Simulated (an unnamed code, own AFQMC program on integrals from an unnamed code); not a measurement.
# AlSO (quartet): quantum Monte Carlo beside coupled cluster, cc-pVDZ

How near does AFQMC come to the top of the ladder for AlSO (quartet)?

Method: cc-pVDZ, frozen cores; program: unnamed code, Gaussian basis, and an in-house AFQMC program on its integrals; all values are calculated.

The runs, in order: PBE (unrestricted); r2SCAN (unrestricted); PBE0 (unrestricted); B3LYP (unrestricted); wB97M-V (unrestricted); B2PLYP (unrestricted); CCSD(T) on UHF; CCSDT(Q) on UHF; CCSD(T) on UHF; Phaseless AFQMC, CISD trial on UHF.

## (1) What is computed

The geometry is a PBE0/def2-TZVP stationary point (not a proven minimum) of the parent state, kept for this charge and spin.

3 atoms, charge 0, spin multiplicity 4.

Atoms are counted from 1 here; the program's logs count them from 0.

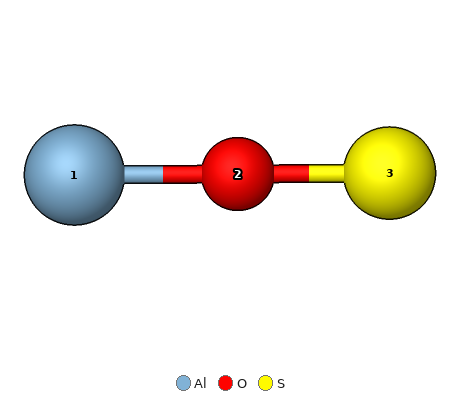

The geometry (aluminium light blue, oxygen red, sulfur yellow); atoms are numbered from 1 in the order of the file.

Geometry (Å):

```
Al    0.0000    0.0000    1.6796
O     0.0000    0.0000   -0.0411
S     0.0000    0.0000   -1.6385
```

## (2) PBE (unrestricted)

in.yaml

```yaml
crystal:
  periodic: [false, false, false]
  atoms:
    - {symbol: Al, position_ang: [0.000000, 0.000000, 1.679600]}
    - {symbol: O, position_ang: [0.000000, 0.000000, -0.041100]}
    - {symbol: S, position_ang: [0.000000, 0.000000, -1.638500]}
basis:
  gaussian: {orbitals: cc-pVDZ}
magnetization: {spin_polarized: true, initial_magnetization: 3}
hamiltonian: {xc: {name: PBE}}
output: {orbitals: {seedname: orbitals}}
```

On the command line:

```bash
$ dft run in.yaml --threads 1 --pin off --events-out ev --progress --plain --max-ram 1843MiB
```

Standard output:

```text
Functional definition: PBE
  name "PBE"
  cite "Perdew, Burke & Ernzerhof, Phys. Rev. Lett. 77, 3865 (1996) doi:10.1103/PhysRevLett.77.3865"
  parent pbe
  parameter kappa = 0.804
  parameter beta = 0.06672455060314922
  exchange = pbe_x(kappa = kappa, mu = beta*pi^2/3)
  correlation = pbe_c(beta = beta)
503 factors; integrals over basis functions are off by at most 1.2e-3 eV
mean field evaluation 1: about -19459.0471 eV, gradient 4.0e1 eV
mean field evaluation 2: about -19371.0237 eV, gradient 1.2e2 eV
mean field evaluation 4: about -19449.4742 eV, gradient 3.7e1 eV
mean field evaluation 8: about -19464.4230 eV, gradient 6.1e0 eV
mean field evaluation 16: about -19464.8231 eV, gradient 7.5e-2 eV
mean field evaluation 32: about -19464.9913 eV, gradient 3.7e-5 eV
mean field evaluation 64: about -19464.4148 eV, gradient 5.6e0 eV
mean field evaluation 96: about -19464.4106 eV, gradient 3.7e-4 eV
mean field evaluation 128: about -19464.7132 eV, gradient 2.5e-1 eV
mean field evaluation 160: about -19463.2486 eV, gradient 1.1e0 eV
mean field evaluation 192: about -19464.9913 eV, gradient 1.0e-4 eV
mean field -19464.99130599 eV, -715.3252366500 hartree, gradient 2.9e-6 eV, S^2 3.757208; 17 other end points of the search recorded, 0 dependent functions left out
reference -19464.99133686 eV, -715.3252377845 hartree; 20, 17 occupied and 30, 33 virtual orbitals, 503 factors
Total energy: -19464.99133686 eV, -715.3252377845 hartree
```

It took 16 s on 1 thread of Arm Neoverse V1, shared host; peak memory 0.35 GiB.

From the report: ⟨S²⟩ of the determinant 3.757 (pure quartet: 3.75).

## (3) r2SCAN (unrestricted)

Changes to in.yaml since step 2:

```diff
@@ -9,3 +9,2 @@
 magnetization: {spin_polarized: true, initial_magnetization: 3}
-hamiltonian: {xc: {name: PBE}}
-output: {orbitals: {seedname: orbitals}}
+hamiltonian: {xc: {name: r2SCAN}}
```

Same command.

Standard output:

```text
Functional definition: r2SCAN
  name "r2SCAN"
  cite "Furness, Kaplan, Ning, Perdew & Sun, J. Phys. Chem. Lett. 11, 8208 (2020) doi:10.1021/acs.jpclett.0c02405"
  cite "Furness, Kaplan, Ning, Perdew & Sun, J. Phys. Chem. Lett. 11, 9248 (2020) doi:10.1021/acs.jpclett.0c03077"
  parent r2scan
  parameter k0 = 0.174
  parameter k1 = 0.065
  parameter a1 = 4.9479
  exchange = r2scan_x(k0 = k0, k1 = k1, a1 = a1)
  correlation = r2scan_c
503 factors; integrals over basis functions are off by at most 1.2e-3 eV
mean field evaluation 1: about -19467.7902 eV, gradient 3.7e1 eV
mean field evaluation 2: about -19403.9277 eV, gradient 1.1e2 eV
mean field evaluation 4: about -19472.5332 eV, gradient 2.9e0 eV
mean field evaluation 8: about -19472.5911 eV, gradient 4.2e-1 eV
mean field evaluation 16: about -19472.6296 eV, gradient 2.0e-1 eV
mean field evaluation 32: about -19467.7902 eV, gradient 3.7e1 eV
mean field evaluation 64: about -19470.9406 eV, gradient 1.0e-1 eV
mean field evaluation 96: about -19472.8762 eV, gradient 1.3e-1 eV
mean field evaluation 128: about -19472.1576 eV, gradient 4.1e-6 eV
mean field evaluation 160: about -19472.9007 eV, gradient 3.0e-5 eV
mean field evaluation 192: about -19472.6036 eV, gradient 1.1e0 eV
mean field evaluation 224: about -19471.3103 eV, gradient 1.0e1 eV
mean field evaluation 256: about -19472.7997 eV, gradient 8.4e-3 eV
mean field -19472.90074246 eV, -715.6159030794 hartree, gradient 3.5e-6 eV, S^2 3.761855; 22 other end points of the search recorded, 0 dependent functions left out
reference -19472.90075452 eV, -715.6159035223 hartree; 20, 17 occupied and 30, 33 virtual orbitals, 503 factors
Total energy: -19472.90075452 eV, -715.6159035223 hartree
```

It took 50 s on 1 thread of Arm Neoverse V1, shared host; peak memory 0.35 GiB.

From the report: ⟨S²⟩ of the determinant 3.762 (pure quartet: 3.75).

## (4) PBE0 (unrestricted)

Changes to in.yaml since step 3:

```diff
@@ -9,2 +9,3 @@
 magnetization: {spin_polarized: true, initial_magnetization: 3}
-hamiltonian: {xc: {name: r2SCAN}}
+hamiltonian: {xc: {name: PBE0}}
+output: {orbitals: {seedname: orbitals}}
```

Same command.

Standard output:

```text
Functional definition: PBE0
  name "PBE0"
  cite "Adamo & Barone, J. Chem. Phys. 110, 6158 (1999) doi:10.1063/1.478522"
  cite "Perdew, Burke & Ernzerhof, Phys. Rev. Lett. 77, 3865 (1996) doi:10.1103/PhysRevLett.77.3865"
  parent pbe
  parameter a = 0.25
  parameter kappa = 0.804
  parameter beta = 0.06672455060314922
  exchange = (1 - a)*pbe_x(kappa = kappa, mu = beta*pi^2/3) + a*exact_x
  correlation = pbe_c(beta = beta)
503 factors; integrals over basis functions are off by at most 1.2e-3 eV
mean field evaluation 1: about -19461.9566 eV, gradient 3.3e1 eV
mean field evaluation 2: about -19435.8860 eV, gradient 8.3e1 eV
mean field evaluation 4: about -19465.8242 eV, gradient 2.0e0 eV
mean field evaluation 8: about -19465.9850 eV, gradient 1.4e-1 eV
mean field evaluation 16: about -19465.9851 eV, gradient 5.8e-5 eV
mean field evaluation 32: about -19465.5092 eV, gradient 1.1e-5 eV
mean field evaluation 64: about -19465.8875 eV, gradient 2.8e0 eV
mean field evaluation 96: about -19466.2084 eV, gradient 3.9e-1 eV
mean field -19466.21031752 eV, -715.3700344974 hartree, gradient 5.0e-6 eV, S^2 3.758456; 7 other end points of the search recorded, 0 dependent functions left out
reference -19466.21034079 eV, -715.3700353527 hartree; 20, 17 occupied and 30, 33 virtual orbitals, 503 factors
Total energy: -19466.21034079 eV, -715.3700353527 hartree
```

Wall time 12 s (1 thread of Arm Neoverse V1, shared host); peak memory 0.35 GiB.

From the report: ⟨S²⟩ of the determinant 3.758 (pure quartet: 3.75).

## (5) B3LYP (unrestricted)

Changes to in.yaml since step 4:

```diff
@@ -9,3 +9,2 @@
 magnetization: {spin_polarized: true, initial_magnetization: 3}
-hamiltonian: {xc: {name: PBE0}}
-output: {orbitals: {seedname: orbitals}}
+hamiltonian: {xc: {name: B3LYP}}
```

Same command.

Standard output:

```text
Functional definition: B3LYP
  name "B3LYP"
  cite "Stephens, Devlin, Chabalowski & Frisch, J. Phys. Chem. 98, 11623 (1994) doi:10.1021/j100096a001"
  cite "Becke, Phys. Rev. A 38, 3098 (1988) doi:10.1103/PhysRevA.38.3098"
  cite "Lee, Yang & Parr, Phys. Rev. B 37, 785 (1988) doi:10.1103/PhysRevB.37.785"
  cite "Vosko, Wilk & Nusair, Can. J. Phys. 58, 1200 (1980) doi:10.1139/p80-159"
  parameter a0 = 0.2
  parameter ax = 0.72
  parameter ac = 0.81
  exchange = (1 - a0 - ax)*slater_x + ax*b88_x + a0*exact_x
  correlation = (1 - ac)*vwn_rpa_c + ac*lyp_c
503 factors; integrals over basis functions are off by at most 1.2e-3 eV
mean field evaluation 1: about -19471.1791 eV, gradient 3.7e1 eV
mean field evaluation 2: about -19428.2305 eV, gradient 1.0e2 eV
mean field evaluation 4: about -19475.8784 eV, gradient 2.6e0 eV
mean field evaluation 8: about -19476.0291 eV, gradient 5.8e-2 eV
mean field evaluation 16: about -19476.0291 eV, gradient 3.6e-5 eV
mean field evaluation 32: about -19476.0311 eV, gradient 2.7e-1 eV
mean field evaluation 64: about -19474.2102 eV, gradient 1.2e1 eV
mean field evaluation 96: about -19476.0779 eV, gradient 8.4e-2 eV
mean field evaluation 128: about -19476.0981 eV, gradient 5.1e-1 eV
mean field -19476.14736427 eV, -715.7352142301 hartree, gradient 2.9e-6 eV, S^2 3.760143; 15 other end points of the search recorded, 0 dependent functions left out
reference -19476.14755613 eV, -715.7352212807 hartree; 20, 17 occupied and 30, 33 virtual orbitals, 503 factors
Total energy: -19476.14755613 eV, -715.7352212807 hartree
```

Run time: 17 s. Hardware: 1 thread of Arm Neoverse V1, shared host; peak memory 0.35 GiB.

From the report: ⟨S²⟩ of the determinant 3.760 (pure quartet: 3.75).

## (6) wB97M-V (unrestricted)

Changes to in.yaml since step 5:

```diff
@@ -9,2 +9,3 @@
 magnetization: {spin_polarized: true, initial_magnetization: 3}
-hamiltonian: {xc: {name: B3LYP}}
+hamiltonian: {xc: {name: wB97M-V}}
+output: {orbitals: {seedname: orbitals}}
```

Launched as before.

Standard output:

```text
Functional definition: wB97M-V
  name "wB97M-V"
  cite "Mardirossian & Head-Gordon, J. Chem. Phys. 144, 214110 (2016) doi:10.1063/1.4952647"
  cite "Becke, J. Chem. Phys. 107, 8554 (1997) doi:10.1063/1.475007"
  cite "Vydrov & Van Voorhis, J. Chem. Phys. 133, 244103 (2010) doi:10.1063/1.3521275"
  # Of w^i u^j: cxij and so on, Table III.
  parameter omega = 0.3/bohr
  parameter cx = 0.15
  parameter cx01 = 1.007
  parameter cx10 = 0.259
  parameter css00 = 0.443
  parameter css04 = -1.437
  parameter css10 = -4.535
  parameter css20 = -3.390
  parameter css43 = 4.278
  parameter cos00 = 1.000
  parameter cos10 = 1.358
  parameter cos20 = 2.924
  parameter cos21 = -8.812
  parameter cos60 = -1.390
  parameter cos61 = 9.142
  parameter b = 6.0
  parameter c = 0.01
  gx(w, u) = 1 - cx + cx01*u + cx10*w
  gss(w, u) = css00 + css04*u^4 + css10*w + css20*w^2 + css43*w^4*u^3
  gos(w, u) = cos00 + cos10*w + (cos20 + cos21*u)*w^2 + (cos60 + cos61*u)*w^6
  exchange = spin_sum(e_x_unif_sr(omega)*gx(b97_w, b97_u_x)) + cx*exact_x_sr(omega) + exact_x_lr(omega)
  correlation = spin_sum(e_c_pw_mod_same_spin*gss(b97_w, b97_u_same))
      + integral(e_c_pw_mod_opposite_spin*gos(b97_w_opposite, b97_u_opposite)) + vv10(b, c)
503 factors; integrals over basis functions are off by at most 1.2e-3 eV
142 factors; integrals over basis functions are off by at most 2.2e-5 eV
mean field evaluation 1: about -19470.3974 eV, gradient 2.9e1 eV
mean field evaluation 2: about -19466.3323 eV, gradient 4.4e1 eV
mean field evaluation 4: about -19473.4617 eV, gradient 5.3e-1 eV
mean field evaluation 8: about -19473.5473 eV, gradient 1.3e-1 eV
mean field evaluation 16: about -19473.5477 eV, gradient 2.7e-4 eV
mean field -19473.54768589 eV, -715.6396778119 hartree, gradient 2.8e-5 eV, S^2 3.754340; 1 other end points of the search recorded, 0 dependent functions left out
reference -19473.54771913 eV, -715.6396790334 hartree; 20, 17 occupied and 30, 33 virtual orbitals, 503 factors
Total energy: -19473.54771913 eV, -715.6396790334 hartree
```

It took 14 s on 1 thread of Arm Neoverse V1, shared host; peak memory 0.35 GiB.

From the report: ⟨S²⟩ of the determinant 3.754 (pure quartet: 3.75).

## (7) B2PLYP (unrestricted)

Changes to in.yaml since step 6:

```diff
@@ -9,3 +9,3 @@
 magnetization: {spin_polarized: true, initial_magnetization: 3}
-hamiltonian: {xc: {name: wB97M-V}}
-output: {orbitals: {seedname: orbitals}}
+hamiltonian: {xc: {name: B2PLYP}}
+correlation: {electrons: outside_noble_gas}
```

Launched as before.

Standard output:

```text
Functional definition: B2PLYP
  name "B2PLYP"
  cite "Grimme, J. Chem. Phys. 124, 034108 (2006) doi:10.1063/1.2148954"
  cite "Becke, Phys. Rev. A 38, 3098 (1988) doi:10.1103/PhysRevA.38.3098"
  cite "Lee, Yang & Parr, Phys. Rev. B 37, 785 (1988) doi:10.1103/PhysRevB.37.785"
  parameter a = 0.53
  parameter c = 0.27
  exchange = (1 - a)*b88_x + a*exact_x
  correlation = (1 - c)*lyp_c + c*(mp2_os + mp2_ss)
503 factors; integrals over basis functions are off by at most 1.2e-3 eV
mean field evaluation 1: about -19460.1550 eV, gradient 2.8e1 eV
mean field evaluation 2: about -19460.3934 eV, gradient 2.8e1 eV
mean field evaluation 4: about -19463.2402 eV, gradient 3.0e0 eV
mean field evaluation 8: about -19463.3060 eV, gradient 3.7e-1 eV
mean field evaluation 16: about -19463.3077 eV, gradient 4.6e-4 eV
mean field evaluation 32: about -19463.1581 eV, gradient 8.3e-1 eV
mean field -19463.30772624 eV, -715.2633662357 hartree, gradient 3.0e-6 eV, S^2 3.759444; 4 other end points of the search recorded, 0 dependent functions left out
11 core orbitals not correlated: weight in the atoms' cores, before any rotation towards them, 1.000 or more for the frozen orbitals, at most 0.000 for the correlated occupied ones
reference -19463.30785229 eV, -715.2633708677 hartree; 9, 6 occupied and 30, 33 virtual orbitals, 503 factors
second order -11.45971306 eV of doubles, -0.00000000 eV of singles
Total energy: -19466.40197481 eV, -715.3770777732 hartree
```

Wall time 6 s (1 thread of Arm Neoverse V1, shared host); peak memory 0.35 GiB.

From the report: ⟨S²⟩ of the determinant 3.759 (pure quartet: 3.75).

## (8) CCSD(T) on UHF

Changes to in.yaml since step 7:

```diff
@@ -9,3 +9,2 @@
 magnetization: {spin_polarized: true, initial_magnetization: 3}
-hamiltonian: {xc: {name: B2PLYP}}
-correlation: {electrons: outside_noble_gas}
+correlation: {method: ccsd_t, electrons: outside_noble_gas, hamiltonian_folder: ham}
```

The command is unchanged.

Standard output:

```text
Functional definition: HF
  name "HF"
  cite "Fock, Z. Phys. 61, 126 (1930) doi:10.1007/BF01340294"
  parent pbe
  exchange = exact_x
  correlation = 0
503 factors; integrals over basis functions are off by at most 1.2e-3 eV
mean field evaluation 1: about -19432.0460 eV, gradient 2.0e1 eV
mean field evaluation 2: about -19432.0559 eV, gradient 2.0e1 eV
mean field evaluation 4: about -19433.8110 eV, gradient 2.7e0 eV
mean field evaluation 8: about -19433.9320 eV, gradient 1.6e-1 eV
mean field evaluation 16: about -19433.8911 eV, gradient 9.4e-1 eV
mean field evaluation 32: about -19434.6122 eV, gradient 5.1e0 eV
mean field evaluation 64: about -19433.9328 eV, gradient 2.5e-1 eV
mean field evaluation 96: about -19434.8413 eV, gradient 3.3e-1 eV
mean field evaluation 128: about -19434.8311 eV, gradient 9.5e-3 eV
mean field evaluation 160: about -19434.8313 eV, gradient 3.0e-4 eV
mean field evaluation 192: about -19434.8313 eV, gradient 1.9e-2 eV
mean field evaluation 224: about -19433.3257 eV, gradient 8.6e-4 eV
mean field evaluation 256: about -19433.9327 eV, gradient 1.0e-3 eV
mean field evaluation 288: about -19432.0946 eV, gradient 3.9e-3 eV
mean field evaluation 320: about -19434.8964 eV, gradient 1.2e-2 eV
mean field evaluation 352: about -19434.8313 eV, gradient 3.2e-4 eV
mean field evaluation 384: about -19433.3257 eV, gradient 1.8e-3 eV
mean field evaluation 416: about -19430.2084 eV, gradient 5.5e0 eV
mean field evaluation 448: about -19429.7852 eV, gradient 2.3e-1 eV
mean field evaluation 480: about -19430.4212 eV, gradient 1.4e-2 eV
mean field evaluation 512: about -19432.0946 eV, gradient 1.5e-3 eV
mean field evaluation 544: about -19434.8964 eV, gradient 2.0e-2 eV
mean field evaluation 576: about -19433.3257 eV, gradient 2.5e-3 eV
mean field evaluation 608: about -19433.9327 eV, gradient 1.1e-3 eV
mean field evaluation 640: about -19432.1542 eV, gradient 4.0e0 eV
mean field -19434.89637998 eV, -714.2192685184 hartree, gradient 1.9e-6 eV, S^2 3.763577; 12 other end points of the search recorded, 0 dependent functions left out
determinant -19434.89637998 eV, -714.2192685184 hartree, with singles and doubles -19443.79645115 eV, -714.5463401012 hartree
determinant -19434.83131406 eV, -714.2168773901 hartree, with singles and doubles -19443.70063272 eV, -714.5428188389 hartree
determinant -19433.93269173 eV, -714.1838536284 hartree, with singles and doubles -19443.57364092 eV, -714.5381519762 hartree
determinant -19433.32571148 eV, -714.1615475157 hartree, with singles and doubles -19443.14061204 eV, -714.5222384584 hartree
determinant -19432.09462722 eV, -714.1163060036 hartree, with singles and doubles -19441.40798761 eV, -714.4585656849 hartree
determinant -19434.89637998 eV, -714.2192685184 hartree, with singles and doubles -19443.79773976 eV, -714.5463874566 hartree
determinant -19434.83131406 eV, -714.2168773901 hartree, with singles and doubles -19443.70125108 eV, -714.5428415630 hartree
determinant -19433.93269173 eV, -714.1838536284 hartree, with singles and doubles -19443.57599797 eV, -714.5382385964 hartree
11 core orbitals not correlated: weight in the atoms' cores, before any rotation towards them, 1.000 or more for the frozen orbitals, at most 0.000 for the correlated occupied ones
reference -19434.89637998 eV, -714.2192685184 hartree; 9, 6 occupied and 30, 33 virtual orbitals, 503 factors
second order -8.36321431 eV of doubles, -0.00000000 eV of singles
cycle   1  -8.90136371 eV  change   -3.9e-6 eV  update   1.9e-6
perturbative correction -0.25057252 eV, -0.0092083701 hartree
Total energy: -19444.04831621 eV, -714.5555959714 hartree
```

Run time: 14 s. Hardware: 1 thread of Arm Neoverse V1, shared host; peak memory 0.35 GiB.

From the report: ⟨S²⟩ of the determinant 3.764 (pure quartet: 3.75); correlation -9.1519 eV; T1 0.025; largest double amplitude 0.04.

This run also writes the integrals to the folder ham.

[end of part 1 of 2]
